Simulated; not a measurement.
# Electronic density of states of 1T-NbTe₂ monolayer

1T-NbTe₂ monolayer; a = 3.720 Å in the plane. An r²SCAN calculation by the program (a plane-wave cutoff of 500 eV and 18 × 18 × 1 k-points). The curves are smoothed (Gaussian, σ = 0.1 eV). Zero is the Fermi level.

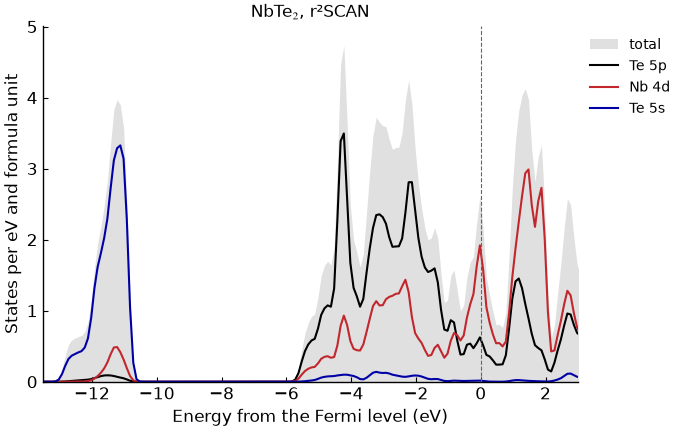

At the Fermi level the density of states is 2.5 states per eV and formula unit, mostly Nb 4d (73 %) with Te 5p (24 %). That is read off the smoothed curve; the run's unsmoothed value, 3.5, hangs more on the mesh. The Fermi level lies at a peak of the curve, which within 1.5 eV falls to 1.0 below and 0.76 above. The highest peak of filled states in the plot, at about −4.2 eV, is mostly Te 5p (72 %) with Nb 4d (20 %). From the Fermi level filled states run without a break down to −5.6 eV; the lowest 1 eV of this range is mostly Te 5p (63 %) with Nb 4d (22 %) and Nb 5s (11 %).

The run has no spin–orbit coupling, which matters for Te. The real material distorts into a charge-density wave below some temperature, which this small cell can't hold.

Run time: 8.7 s on 8 threads of Arm Neoverse V1, shared host (SCF, bands and DOS, r2SCAN, NbTe2, 3 atoms, k-mesh 18×18×1, cutoff 500 eV).
